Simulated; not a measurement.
# Which axis? Three views of CdAu

CdAu (space group Pmma, No. 51), a = 9.454 Å, b = 3.175 Å and c = 4.856 Å. The picture shows the structure after relaxing cell and atoms with PBEsol.

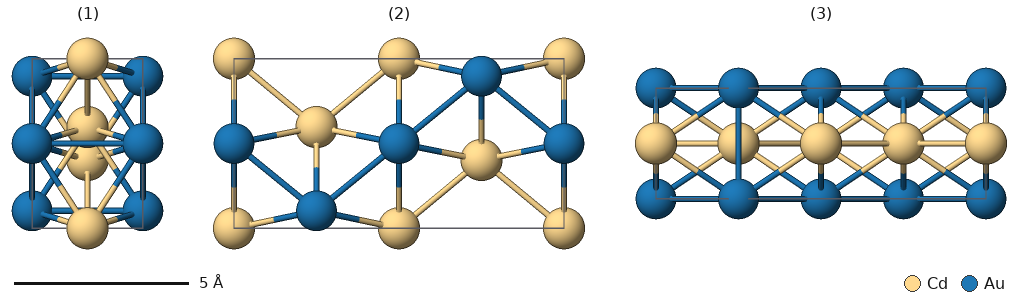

## Read from the plot

1. Panel (1) looks down which axis?
2. Panel (2) looks down which axis?
3. Panel (3) looks down which axis?

## Answers

1. Down a: its outline is spanned by b and c (3.17 by 4.86 Å), which the scale bar confirms.
2. Down b: its outline is spanned by a and c (9.45 by 4.86 Å), which the scale bar confirms.
3. Down c: its outline is spanned by a and b (9.45 by 3.17 Å), which the scale bar confirms.

Atoms that lie behind one another merge in such a view: the 18 balls drawn show at 10 places down a, 13 places down b and 15 places down c.

Measured cost: 2.8 min on 4 threads of Arm Neoverse V2, shared host (cell relaxation, PBEsol, CdAu, 8 atoms, k-mesh 10×8×4, cutoff 420 eV).
